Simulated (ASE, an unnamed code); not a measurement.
## Void in Li4MoO5 (60 atoms): a reference run and its variants

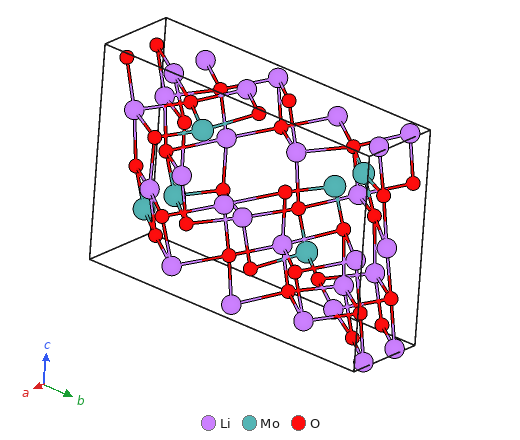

The cell (lithium purple, molybdenum teal, oxygen red). Some periodic images of atoms are drawn too.

The cell holds 60 atoms: 24 Li, 6 Mo and 30 O. Cell: a = 10.128 Å, b = 10.238 Å, c = 7.727 Å, α = 108.6°, β = 101.7°, γ = 101.5°. It derives from Li4MoO5 (P-1, COD entry), repeated 2×2×1. P-1 (COD entry) Li4MoO5 (cell 5.064, 5.119, 7.727, 108.6, 101.7, 101.5), 2 x 2 x 1 conventional cells, the 8 Li, 2 Mo, 10 O nearest the centre removed; not relaxed, displaced by a Gaussian of 0.02 Å. Nearest the centre at fractional (0.532, 0.528, 0.503): Li6 at 3.11 Å, Li24 at 3.24 Å, Li4 at 3.27 Å, Li51 at 3.69 Å, O30 at 3.75 Å, O13 at 3.76 Å, O27 at 3.86 Å, O16 at 3.94 Å.

Geometry: as built.

Reference run: Kohn-Sham DFT, PBE, PAW (set soft_2), plane waves (unnamed code), cutoff 420 eV, k-mesh 2×2×2, fermi-dirac smearing of 0.05 eV.

```
r.m.s. force component                           : 0.8766 eV/Å
pressure                                         : -2.358 GPa
spacing of highest filled and lowest empty level : 0.0101 eV
SCF cycles                                       : 19
time                                             : 37 s on 4 threads of Intel Xeon Platinum 8488C (Sapphire Rapids), shared host
```

Variants, in no order:
A. functional BLYP
B. functional LDA
C. k-mesh 3×3×3
D. dispersion D4
E. basis.ecutrho_ratio = 8 and scf.occupations.width = 0.01

**Question.** Rank the variants by how far their forces lie from the reference's, least first.

C, D, E, A, B.

```
                                                    variant  Δ force, r.m.s. (meV/Å)  share of r.m.s. force (%)
                                            C. k-mesh 3×3×3                     1.80                      0.206
                                           D. dispersion D4                     13.4                       1.53
E. basis.ecutrho_ratio = 8 and scf.occupations.width = 0.01                     22.3                       2.54
                                         A. functional BLYP                      138                       15.8
                                          B. functional LDA                      223                       25.4
```

The main run has no spin polarisation, so moments on Mo can't form in it, and no Hubbard term.

[Logs are printed without paths, hosts, clocks, repeated set-up lines and the standing remarks that a program may print on its own settings, such as how far it seeks lower states.]

[Hosts, paths, dates, database ids (printed as entryN), source tags and the programs' standing remarks are cut or masked in the printed files.]
